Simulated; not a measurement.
# Structure of CaV₂O₄

CaV₂O₄, orthorhombic, space group Pnma (No. 62), with a = 9.171 Å, b = 2.930 Å and c = 10.655 Å. The picture shows the structure after relaxing cell and atoms with PBEsol.

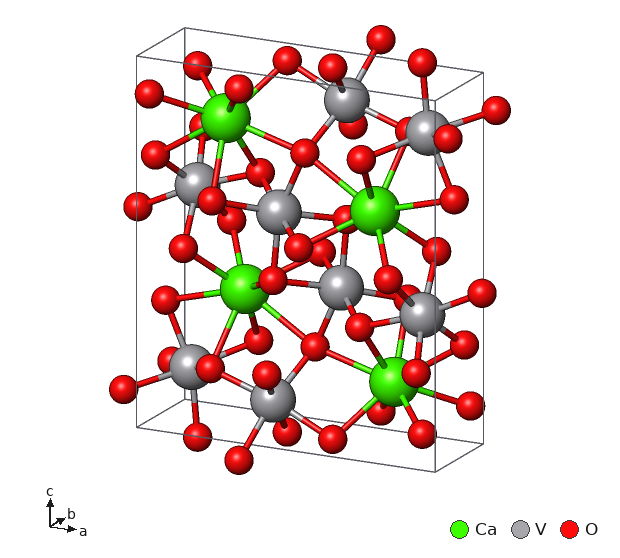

Thin lines mark the conventional cell. Atoms beyond the cell are drawn where they complete the neighbours of those inside.

Each Ca has eight O neighbours, 2.33–2.55 Å away. Around each V lie six O, at the corners of a distorted octahedron, 1.97–2.04 Å away. The VO₆ octahedra share edges and corners with one another. Each O is bound to two Ca and three V. The bonds link all atoms into one three-dimensional net.

The conventional cell holds 4 formula units in 286.3 Å³, which makes a density of 4.78 g/cm³.

Cost of the run (cell relaxation, PBEsol, spin-polarised, CaV2O4, 28 atoms, k-mesh 4×13×4, cutoff 420 eV): 23 min of wall time on 4 threads of Arm Neoverse V1, shared host.
